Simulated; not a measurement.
**C₂H₂OS: a spread of methods and bases**

Aim: run C₂H₂OS under a spread of inputs, and see what each costs and gives.

Computed with an electronic-structure code, Gaussian basis. Level: the settings change from run to run.

### 1 The molecule

The structure was relaxed beforehand with PBE0-D4 in a triple-zeta def2 set.

6 atoms, charge 0, spin multiplicity 1.

Atoms are counted from 1 here; the program's logs count them from 0.

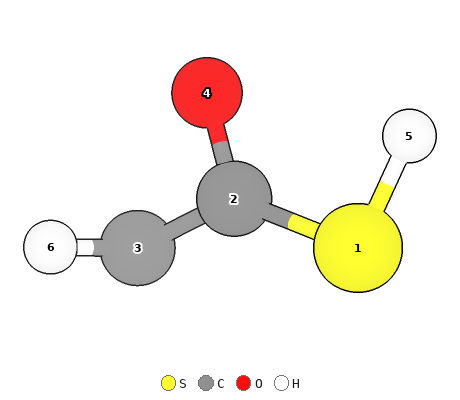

The geometry (sulfur yellow, carbon grey, oxygen red, hydrogen white); atoms are numbered from 1 in the order of the file.

### 2 wB97/def2-mTZVP

The input, in.yaml:

```yaml
crystal:
  periodic: [false, false, false]
  atoms:
    - {symbol: S, position_ang: [-0.991074, 0.736500, -1.148817]}
    - {symbol: C, position_ang: [-0.053239, 0.001018, 0.091272]}
    - {symbol: C, position_ang: [-0.147670, -1.050398, 0.971194]}
    - {symbol: O, position_ang: [1.020075, 0.383492, 0.615157]}
    - {symbol: H, position_ang: [-0.186143, 1.811180, -1.241964]}
    - {symbol: H, position_ang: [0.400151, -1.945890, 0.666958]}
basis:
  gaussian: {orbitals: def2-mTZVP}
hamiltonian: {xc: {name: wB97}}
output: {forces: true}
```

The run is started by

```sh
$ dft run in.yaml --threads 2 --pin off --events-out ev --progress --plain --max-ram 4352MiB
```

Log, cut to the lines that bear on the results:

```text
Functional definition: wB97
  name "wB97"
  cite "Chai & Head-Gordon, J. Chem. Phys. 128, 084106 (2008) doi:10.1063/1.2834918"
  cite "Becke, J. Chem. Phys. 107, 8554 (1997) doi:10.1063/1.475007"
[...]
  # The coefficients of nought are those of the uniform gas.
[...]
      + integral(e_c_pw_opposite_spin*poly(b97_u_opposite, 1, cos1, cos2, cos3, cos4))
834 factors; their error is unknown
282 factors; integrals over basis functions are off by at most 2.0e-5 eV
[...]
mean field -14985.17286995 eV, -550.6949456556 hartree, gradient 5.0e-5 eV, S^2 0.000000; 0 other end points of the search recorded, 0 dependent functions left out
[...]
reference -14985.17286170 eV, -550.6949453524 hartree; 19, 19 occupied and 71, 71 virtual orbitals, 834 factors
Total energy: -14985.17286170 eV, -550.6949453524 hartree
Atom 0 at    -0.991074     0.736500    -1.148817 Å, force    -0.144759     0.161541    -0.220197 eV/Å
Atom 1 at    -0.053239     0.001018     0.091272 Å, force     0.203096     0.027359     0.065318 eV/Å
Atom 2 at    -0.147670    -1.050398     0.971194 Å, force    -0.034716    -0.241602     0.237772 eV/Å
Atom 3 at     1.020075     0.383492     0.615157 Å, force    -0.045627     0.054494    -0.060907 eV/Å
Atom 4 at    -0.186143     1.811180    -1.241964 Å, force     0.017161    -0.008891     0.006391 eV/Å
Atom 5 at     0.400151    -1.945890     0.666958 Å, force     0.004845     0.007099    -0.028376 eV/Å
Dipole moment:    -0.108675     0.061538    -0.575427 e Å
```

It took 2.6 s on 2 threads of Arm Neoverse V2, shared host.

Largest force 0.341 eV/Å, dipole 2.83 D.

### 3 B2GP-PLYP/def2-TZVPP

Options: density fitting with cc-pVTZ-jkfit.

in.yaml: that of step 2 with these lines changed.

```diff
@@ -10,4 +10,4 @@
 basis:
-  gaussian: {orbitals: def2-mTZVP}
-hamiltonian: {xc: {name: wB97}}
+  gaussian: {orbitals: def2-TZVPP, fitting: {mean_field: cc-pVTZ-jkfit}}
+hamiltonian: {xc: {name: B2GP-PLYP}}
 output: {forces: true}
```

Launched as before.

Log, cut to the lines that bear on the results:

```text
Functional definition: B2GP-PLYP
  name "B2GP-PLYP"
  cite "Karton, Tarnopolsky, Lamère, Schatz & Martin, J. Phys. Chem. A 112, 12868 (2008) doi:10.1021/jp801805p"
  cite "Becke, Phys. Rev. A 38, 3098 (1988) doi:10.1103/PhysRevA.38.3098"
  cite "Lee, Yang & Parr, Phys. Rev. B 37, 785 (1988) doi:10.1103/PhysRevB.37.785"
[...]
418 factors; integrals over basis functions are off by at most 1.3e0 eV
[...]
mean field -14970.03345082 eV, -550.1385822644 hartree, gradient 7.6e-6 eV, S^2 0.000000; 0 other end points of the search recorded, 0 dependent functions left out
8 core orbitals not correlated: weight in the atoms' cores, before any rotation towards them, 1.000 or more for the frozen orbitals, at most 0.000 for the correlated occupied ones
reference -14970.03355408 eV, -550.1385860593 hartree; 11, 11 occupied and 144, 144 virtual orbitals, 418 factors
second order -22.75177535 eV of doubles, -0.00000000 eV of singles
[...]
Total energy: -14978.22419321 eV, -550.4395864954 hartree
Atom 0 at    -0.991074     0.736500    -1.148817 Å, force     0.062923     0.200544    -0.077541 eV/Å
Atom 1 at    -0.053239     0.001018     0.091272 Å, force    -0.227701    -0.162126    -0.081105 eV/Å
Atom 2 at    -0.147670    -1.050398     0.971194 Å, force     0.028424    -0.263640    -0.028948 eV/Å
Atom 3 at     1.020075     0.383492     0.615157 Å, force     0.362919     0.213532     0.119537 eV/Å
Atom 4 at    -0.186143     1.811180    -1.241964 Å, force    -0.116039    -0.151850     0.010957 eV/Å
Atom 5 at     0.400151    -1.945890     0.666958 Å, force    -0.110525     0.163540     0.057100 eV/Å
Dipole moment:    -0.123643     0.084911    -0.562620 e Å
```

Wall time 5.5 s (2 threads of Arm Neoverse V2, shared host); peak memory 0.27 GiB.

Largest force 0.438 eV/Å, dipole 2.80 D.

### 4 BHLYP/aug-cc-pVDZ

Options: D3(BJ) dispersion, relativity set to scalar.

in.yaml: that of step 3 with these lines changed.

```diff
@@ -10,4 +10,4 @@
 basis:
-  gaussian: {orbitals: def2-TZVPP, fitting: {mean_field: cc-pVTZ-jkfit}}
-hamiltonian: {xc: {name: B2GP-PLYP}}
+  gaussian: {orbitals: aug-cc-pVDZ}
+hamiltonian: {xc: {name: BHLYP}, dispersion: d3bj, pseudopotentials: {relativity: scalar}}
 output: {forces: true}
```

The command is unchanged.

Log, cut to the lines that bear on the results:

```text
Functional definition: BHLYP
  name "BHLYP"
  cite "Becke, J. Chem. Phys. 98, 1372 (1993) doi:10.1063/1.464304"
  cite "Becke, Phys. Rev. A 38, 3098 (1988) doi:10.1103/PhysRevA.38.3098"
  cite "Lee, Yang & Parr, Phys. Rev. B 37, 785 (1988) doi:10.1103/PhysRevB.37.785"
[...]
1147 factors; integrals over basis functions are off by at most 9.6e-4 eV
[...]
mean field -15011.15749170 eV, -551.6498628921 hartree, gradient 7.1e-5 eV, S^2 0.000000; 0 other end points of the search recorded, 0 dependent functions left out
[...]
reference -15011.15767982 eV, -551.6498698052 hartree; 19, 19 occupied and 95, 95 virtual orbitals, 1147 factors
Total energy: -15011.32513508 eV, -551.6560236726 hartree
Relativity: scalar
Atom 0 at    -0.991074     0.736500    -1.148817 Å, force    -0.130746     0.087870    -0.157476 eV/Å
Atom 1 at    -0.053239     0.001018     0.091272 Å, force     0.815176     0.202973     0.403538 eV/Å
Atom 2 at    -0.147670    -1.050398     0.971194 Å, force    -0.326633    -0.563463     0.240081 eV/Å
Atom 3 at     1.020075     0.383492     0.615157 Å, force    -0.350556     0.174648    -0.424589 eV/Å
Atom 4 at    -0.186143     1.811180    -1.241964 Å, force     0.015165     0.031423    -0.028229 eV/Å
Atom 5 at     0.400151    -1.945890     0.666958 Å, force    -0.022407     0.066549    -0.033325 eV/Å
Dipole moment:    -0.181958     0.041199    -0.575333 e Å
```

It took 2.2 s on 2 threads of Arm Neoverse V2, shared host.

Largest force 0.932 eV/Å, dipole 2.91 D.

### 5 rPW86-PBE/6-31++G**

Set apart from the defaults: multiplicity 3, atoms shaken by 0.03 Å, D3(BJ) dispersion, the search for lower states set to light.

The input, in.yaml:

```yaml
crystal:
  periodic: [false, false, false]
  atoms:
    - {symbol: S, position_ang: [-0.989995, 0.754396, -1.172274]}
    - {symbol: C, position_ang: [-0.048611, 0.017854, -0.016746]}
    - {symbol: C, position_ang: [-0.133003, -1.065435, 1.023414]}
    - {symbol: O, position_ang: [1.020251, 0.357278, 0.581750]}
    - {symbol: H, position_ang: [-0.152950, 1.787001, -1.298105]}
    - {symbol: H, position_ang: [0.397420, -1.921331, 0.658557]}
basis:
  gaussian: {orbitals: "6-31++G**"}
magnetization: {spin_polarized: true, initial_magnetization: 2}
hamiltonian: {xc: {name: rPW86-PBE}, dispersion: d3bj}
scf: {lower_state_search: light}
output: {forces: true}
```

Launched as before.

Log, cut to the lines that bear on the results:

```text
Functional definition: rPW86-PBE
  name "rPW86-PBE"
  cite "Murray, Lee & Langreth, J. Chem. Theory Comput. 5, 2754 (2009) doi:10.1021/ct900365q"
  cite "Perdew, Burke & Ernzerhof, Phys. Rev. Lett. 77, 3865 (1996) doi:10.1103/PhysRevLett.77.3865"
  parent pbe
[...]
901 factors; their error is unknown
[...]
mean field -15000.67066032 eV, -551.2644789471 hartree, gradient 2.1e-5 eV, S^2 2.010060; 4 other end points of the search recorded, 0 dependent functions left out
[...]
reference -15000.67080333 eV, -551.2644842025 hartree; 20, 18 occupied and 72, 74 virtual orbitals, 901 factors
Total energy: -15000.78786872 eV, -551.2687862761 hartree
Atom 0 at    -0.989995     0.754396    -1.172274 Å, force    -1.447401     0.321741    -1.416398 eV/Å
Atom 1 at    -0.048611     0.017854    -0.016746 Å, force     1.701445    -1.946530     5.766154 eV/Å
Atom 2 at    -0.133003    -1.065435     1.023414 Å, force    -3.057872    -1.386072    -2.704745 eV/Å
Atom 3 at     1.020251     0.357278     0.581750 Å, force     2.141101     3.700297    -2.399508 eV/Å
Atom 4 at    -0.152950     1.787001    -1.298105 Å, force     0.388817     0.602769    -0.230056 eV/Å
Atom 5 at     0.397420    -1.921331     0.658557 Å, force     0.273909    -1.292205     0.984551 eV/Å
Dipole moment:    -0.184944     0.223872    -0.491848 e Å
```

Wall time 5.5 s (2 threads of Arm Neoverse V2, shared host).

Largest force 6.319 eV/Å, dipole 2.74 D, ⟨S²⟩ 2.010.

### 6 r2SCAN/cc-pVDZ

Set apart from the defaults: multiplicity 3, restricted open-shell orbitals.

The input, in.yaml:

```yaml
crystal:
  periodic: [false, false, false]
  atoms:
    - {symbol: S, position_ang: [-0.991074, 0.736500, -1.148817]}
    - {symbol: C, position_ang: [-0.053239, 0.001018, 0.091272]}
    - {symbol: C, position_ang: [-0.147670, -1.050398, 0.971194]}
    - {symbol: O, position_ang: [1.020075, 0.383492, 0.615157]}
    - {symbol: H, position_ang: [-0.186143, 1.811180, -1.241964]}
    - {symbol: H, position_ang: [0.400151, -1.945890, 0.666958]}
basis:
  gaussian: {orbitals: cc-pVDZ}
magnetization: {spin_polarized: false, initial_magnetization: 2}
hamiltonian: {xc: {name: r2SCAN}}
output: {forces: true}
```

Same command.

Log, cut to the lines that bear on the results:

```text
Functional definition: r2SCAN
  name "r2SCAN"
  cite "Furness, Kaplan, Ning, Perdew & Sun, J. Phys. Chem. Lett. 11, 8208 (2020) doi:10.1021/acs.jpclett.0c02405"
  cite "Furness, Kaplan, Ning, Perdew & Sun, J. Phys. Chem. Lett. 11, 9248 (2020) doi:10.1021/acs.jpclett.0c03077"
  parent r2scan
[...]
862 factors; their error is unknown
[...]
mean field -14980.68544620 eV, -550.5300358746 hartree, gradient 2.0e-5 eV, S^2 2.000000; 0 other end points of the search recorded, 0 dependent functions left out
[...]
reference -14980.68545342 eV, -550.5300361398 hartree; 20, 18 occupied and 50, 52 virtual orbitals, 862 factors
Total energy: -14980.68545342 eV, -550.5300361398 hartree
Atom 0 at    -0.991074     0.736500    -1.148817 Å, force    -0.688081    -0.129038    -0.433338 eV/Å
Atom 1 at    -0.053239     0.001018     0.091272 Å, force     2.030939     1.710628     2.070172 eV/Å
Atom 2 at    -0.147670    -1.050398     0.971194 Å, force    -3.272707    -5.082463    -0.336529 eV/Å
Atom 3 at     1.020075     0.383492     0.615157 Å, force     1.790245     3.726011    -2.267898 eV/Å
Atom 4 at    -0.186143     1.811180    -1.241964 Å, force     0.268800     0.239351    -0.061366 eV/Å
Atom 5 at     0.400151    -1.945890     0.666958 Å, force    -0.129197    -0.464489     1.028958 eV/Å
Dipole moment:    -0.149401     0.137991    -0.368168 e Å
```

Wall time 4 s (2 threads of Arm Neoverse V2, shared host).

Largest force 6.054 eV/Å, dipole 2.02 D.

### 7 RPBE/def2-TZVPD

This run has charge -1, multiplicity 2, atoms shaken by 0.15 Å, D3(BJ) with three-body dispersion.

The input, in.yaml:

```yaml
crystal:
  periodic: [false, false, false]
  atoms:
    - {symbol: S, position_ang: [-0.966399, 0.901530, -1.254370]}
    - {symbol: C, position_ang: [0.077527, -0.088403, 0.118039]}
    - {symbol: C, position_ang: [-0.302956, -0.931385, 0.846916]}
    - {symbol: O, position_ang: [0.957972, 0.325443, 0.472718]}
    - {symbol: H, position_ang: [-0.000350, 1.692109, -1.368781]}
    - {symbol: H, position_ang: [0.348429, -2.181024, 0.821873]}
basis:
  gaussian: {orbitals: def2-TZVPD}
total_charge: -1
magnetization: {spin_polarized: true, initial_magnetization: 1}
hamiltonian: {xc: {name: RPBE}, dispersion: d3bjatm}
```

The command is unchanged.

Log:

```text
Functional definition: RPBE
  name "RPBE"
  cite "Hammer, Hansen & Nørskov, Phys. Rev. B 59, 7413 (1999) doi:10.1103/PhysRevB.59.7413"
  cite "Perdew, Burke & Ernzerhof, Phys. Rev. Lett. 77, 3865 (1996) doi:10.1103/PhysRevLett.77.3865"
  parameter kappa = 0.804
  parameter beta = 0.06672455060314922
  exchange = rpbe_x(kappa = kappa, mu = beta*pi^2/3)
  correlation = pbe_c(beta = beta)
927 factors; their error is unknown
mean field evaluation 1: about -14976.2758 eV, gradient 3.6e1 eV
mean field evaluation 2: about -14905.4527 eV, gradient 8.1e1 eV
mean field evaluation 4: about -14980.3196 eV, gradient 1.9e1 eV
mean field evaluation 8: about -14982.1955 eV, gradient 4.1e-1 eV
mean field evaluation 16: about -14982.1826 eV, gradient 8.3e-4 eV
mean field evaluation 32: about -14981.6620 eV, gradient 8.9e0 eV
mean field -14982.18262663 eV, -550.5850562406 hartree, gradient 2.0e-5 eV, S^2 0.756453; 3 other end points of the search recorded, 0 dependent functions left out
reference -14982.18267716 eV, -550.5850580975 hartree; 20, 19 occupied and 158, 159 virtual orbitals, 927 factors
Total energy: -14982.89353501 eV, -550.6111816418 hartree
```

Wall time 4.8 s (2 threads of Arm Neoverse V2, shared host); peak memory 0.28 GiB.

⟨S²⟩ 0.756.

### 8 LC-wPBE/6-31G*

The input, in.yaml:

```yaml
crystal:
  periodic: [false, false, false]
  atoms:
    - {symbol: S, position_ang: [-0.991074, 0.736500, -1.148817]}
    - {symbol: C, position_ang: [-0.053239, 0.001018, 0.091272]}
    - {symbol: C, position_ang: [-0.147670, -1.050398, 0.971194]}
    - {symbol: O, position_ang: [1.020075, 0.383492, 0.615157]}
    - {symbol: H, position_ang: [-0.186143, 1.811180, -1.241964]}
    - {symbol: H, position_ang: [0.400151, -1.945890, 0.666958]}
basis:
  gaussian: {orbitals: "6-31G*"}
hamiltonian: {xc: {name: LC-wPBE}}
output: {forces: true}
```

Launched as before.

Log, cut to the lines that bear on the results:

```text
Functional definition: LC-wPBE
  name "LC-wPBE"
  cite "Vydrov & Scuseria, J. Chem. Phys. 125, 234109 (2006) doi:10.1063/1.2409292"
  cite "Heyd & Scuseria, J. Chem. Phys. 120, 7274 (2004) doi:10.1063/1.1668634"
  cite "Ernzerhof & Perdew, J. Chem. Phys. 109, 3313 (1998) doi:10.1063/1.476928"
  cite "Perdew, Burke & Ernzerhof, Phys. Rev. Lett. 77, 3865 (1996) doi:10.1103/PhysRevLett.77.3865"
  parent pbe
[...]
759 factors; their error is unknown
229 factors; integrals over basis functions are off by at most 1.4e-5 eV
[...]
mean field -14977.87477551 eV, -550.4267456319 hartree, gradient 1.4e-5 eV, S^2 0.000000; 0 other end points of the search recorded, 0 dependent functions left out
[...]
reference -14977.87477551 eV, -550.4267456320 hartree; 19, 19 occupied and 49, 49 virtual orbitals, 759 factors
Total energy: -14977.87477551 eV, -550.4267456320 hartree
Atom 0 at    -0.991074     0.736500    -1.148817 Å, force     0.074876     0.283862    -0.148874 eV/Å
Atom 1 at    -0.053239     0.001018     0.091272 Å, force     0.098519    -0.020632     0.116495 eV/Å
Atom 2 at    -0.147670    -1.050398     0.971194 Å, force     0.180068     0.027616     0.066645 eV/Å
Atom 3 at     1.020075     0.383492     0.615157 Å, force    -0.223493    -0.156065    -0.033393 eV/Å
Atom 4 at    -0.186143     1.811180    -1.241964 Å, force    -0.119950    -0.136587    -0.009501 eV/Å
Atom 5 at     0.400151    -1.945890     0.666958 Å, force    -0.010020     0.001807     0.008627 eV/Å
Dipole moment:    -0.083895     0.057372    -0.535971 e Å
```

It took 0.95 s on 2 threads of Arm Neoverse V2, shared host.

Largest force 0.329 eV/Å, dipole 2.62 D.

### 9 SVWN5/aug-cc-pVTZ

Options: relativity set to none, the search for lower states set to off.

in.yaml: that of step 8 with these lines changed.

```diff
@@ -10,4 +10,4 @@
 basis:
-  gaussian: {orbitals: "6-31G*"}
-hamiltonian: {xc: {name: LC-wPBE}}
-output: {forces: true}
+  gaussian: {orbitals: aug-cc-pVTZ}
+hamiltonian: {xc: {name: SVWN5}, pseudopotentials: {relativity: none}}
+scf: {lower_state_search: off}
```

Launched as before.

Log, cut to the lines that bear on the results:

```text
Functional definition: SVWN5
  name "SVWN5"
  cite "Dirac, Proc. Camb. Phil. Soc. 26, 376 (1930) doi:10.1017/S0305004100016108"
  cite "Slater, Phys. Rev. 81, 385 (1951) doi:10.1103/PhysRev.81.385"
  cite "Vosko, Wilk & Nusair, Can. J. Phys. 58, 1200 (1980) doi:10.1139/p80-159"
[...]
1078 factors; their error is unknown
[...]
mean field -14916.33206007 eV, -548.1650925545 hartree, gradient 7.9e-6 eV, S^2 0.000000; 0 other end points of the search recorded, 0 dependent functions left out
reference -14916.33211392 eV, -548.1650945336 hartree; 19, 19 occupied and 215, 215 virtual orbitals, 1078 factors
Total energy: -14916.33211392 eV, -548.1650945336 hartree
Checks for a lower state left out: stability, starts, cluster_reference, orbital_swaps, neighbouring_geometries, increment
```

Wall time 1 s (2 threads of Arm Neoverse V2, shared host); peak memory 0.26 GiB.

### 10 HSE06/6-31G*

This run has charge +1, multiplicity 2, restricted open-shell orbitals, atoms shaken by 0.08 Å, high accuracy.

The input, in.yaml:

```yaml
crystal:
  periodic: [false, false, false]
  atoms:
    - {symbol: S, position_ang: [-1.056698, 0.762589, -1.085939]}
    - {symbol: C, position_ang: [-0.078227, 0.040351, -0.084451]}
    - {symbol: C, position_ang: [-0.046106, -1.041743, 0.976247]}
    - {symbol: O, position_ang: [1.177945, 0.410979, 0.517816]}
    - {symbol: H, position_ang: [-0.224811, 1.854145, -1.252620]}
    - {symbol: H, position_ang: [0.378570, -1.941099, 0.616997]}
basis:
  gaussian: {orbitals: "6-31G*"}
total_charge: 1
magnetization: {spin_polarized: false, initial_magnetization: 1}
hamiltonian: {xc: {name: HSE06}}
accuracy: high
output: {forces: true}
```

Launched as before.

Log, cut to the lines that bear on the results:

```text
Functional definition: HSE06
  name "HSE06"
  cite "Heyd, Scuseria & Ernzerhof, J. Chem. Phys. 118, 8207 (2003) doi:10.1063/1.1564060"
  cite "Krukau, Vydrov, Izmaylov & Scuseria, J. Chem. Phys. 125, 224106 (2006) doi:10.1063/1.2404663"
  cite "Heyd & Scuseria, J. Chem. Phys. 120, 7274 (2004) doi:10.1063/1.1668634"
  cite "Ernzerhof & Perdew, J. Chem. Phys. 109, 3313 (1998) doi:10.1063/1.476928"
  cite "Perdew, Burke & Ernzerhof, Phys. Rev. Lett. 77, 3865 (1996) doi:10.1103/PhysRevLett.77.3865"
  parent pbe
[...]
  # The whole range is PBE's own exchange, as in plane waves. The composition of these papers is wPBEh.
[...]
1455 factors; integrals over basis functions are off by at most 3.8e-9 eV
85 factors; integrals over basis functions are off by at most 1.4e-9 eV
[...]
mean field -14965.15469592 eV, -549.9592913287 hartree, gradient 4.8e-9 eV, S^2 0.750000; 2 other end points of the search recorded, 0 dependent functions left out
[...]
reference -14965.15469813 eV, -549.9592914101 hartree; 19, 18 occupied and 49, 50 virtual orbitals, 1455 factors
Total energy: -14965.15469813 eV, -549.9592914101 hartree
Atom 0 at    -1.056698     0.762589    -1.085939 Å, force    -1.515446     1.990492    -2.249213 eV/Å
Atom 1 at    -0.078227     0.040351    -0.084451 Å, force     6.027782    -0.840205     7.246617 eV/Å
Atom 2 at    -0.046106    -1.041743     0.976247 Å, force     1.483197     4.965609    -3.904907 eV/Å
Atom 3 at     1.177945     0.410979     0.517816 Å, force    -6.372383    -3.828244    -1.716765 eV/Å
Atom 4 at    -0.224811     1.854145    -1.252620 Å, force    -0.401607    -0.513608    -0.106516 eV/Å
Atom 5 at     0.378570    -1.941099     0.616997 Å, force     0.778457    -1.774043     0.730785 eV/Å
Dipole moment:    -0.264600    -0.294342    -0.129940 e Å
```

Run time: 5.5 s. Hardware: 2 threads of Arm Neoverse V2, shared host; peak memory 0.28 GiB.

Largest force 9.463 eV/Å.

### 11 All runs side by side

| level | charge | multiplicity | geometry | functions | energy (eV) | time |
| --- | --- | --- | --- | --- | --- | --- |
| wB97/def2-mTZVP | 0 | 1 | relaxed | 90 | -14985.173 | 2.6 s |
| B2GP-PLYP/def2-TZVPP | 0 | 1 | relaxed | 163 | -14978.224 | 5.5 s |
| BHLYP/aug-cc-pVDZ | 0 | 1 | relaxed | 114 | -15011.325 | 2.2 s |
| rPW86-PBE/6-31++G** | 0 | 3 | shaken | 92 | -15000.788 | 5.5 s |
| r2SCAN/cc-pVDZ | 0 | 3 | relaxed | 70 | -14980.685 | 4 s |
| RPBE/def2-TZVPD | -1 | 2 | shaken | 178 | -14982.894 | 4.8 s |
| LC-wPBE/6-31G* | 0 | 1 | relaxed | 68 | -14977.875 | 0.95 s |
| SVWN5/aug-cc-pVTZ | 0 | 1 | relaxed | 234 | -14916.332 | 1 s |
| HSE06/6-31G* | 1 | 2 | shaken | 68 | -14965.155 | 5.5 s |

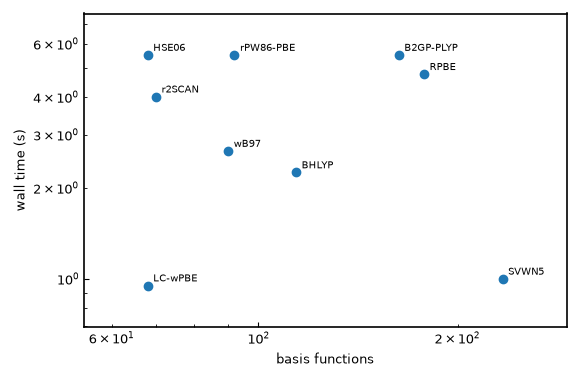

Wall time against the number of basis functions (shared host).

### 12 What came out

| quantity | value |
| --- | --- |
| runs | 9 |
| quickest | LC-wPBE/6-31G*, 0.95 s |
| slowest | B2GP-PLYP/def2-TZVPP, 5.5 s |
| spread of total energies, same state and geometry | 95.0 eV |
| dipole, same state and geometry | 2.62 to 2.91 D |

B2GP-PLYP/def2-TZVPP took 6 times as long as LC-wPBE/6-31G*. The jobs differ in tasks and options as well as level. Total energies at one charge and spin differ by 95 eV between levels, so only differences within one level mean anything. Some of these runs are scalar-relativistic and others not, which shifts the totals of all-electron atoms past neon by eV; core potentials, where a basis has them, take the core out of the total altogether. At the PBE0-D4/def2-TZVP geometry and in the same state, runs without warnings or point charges leave forces up to 0.93 eV/Å (BHLYP/aug-cc-pVDZ). At that geometry and state the dipole changes by 11 % between the lowest and highest value.
